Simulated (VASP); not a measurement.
# MoTe₂: zone-centre modes as displacements

MoTe₂ in the hexagonal space group P6₃/mmc, with a = 3.435 Å and c = 13.337 Å. Drawn are three of the zone-centre modes. The arrows give direction and relative size of each atom's displacement. Modes computed with PBEsol+D3(BJ) in VASP (8 × 8 × 2 k-points), at the computed lattice constants.

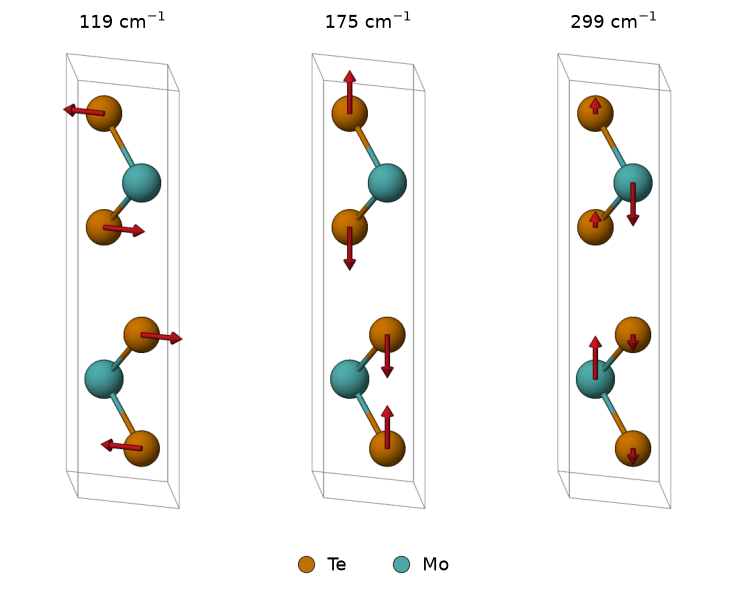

The mode at 119 cm⁻¹ is twofold, so the motion can also point elsewhere; in it the Mo atoms stay at rest and the Te atoms move. The mode at 175 cm⁻¹: the Mo atoms stay at rest and the Te atoms move. The mode at 299 cm⁻¹: Mo has 72 % of the kinetic energy.

Cost of the run (VASP, finite displacements, PBEsol+D3(BJ), Te2Mo, 6 atoms, k-mesh 8×8×2, cutoff 450 eV): 2.4 min of wall time on 4 MPI ranks of AMD EPYC 9R45 (Zen 5), shared host.
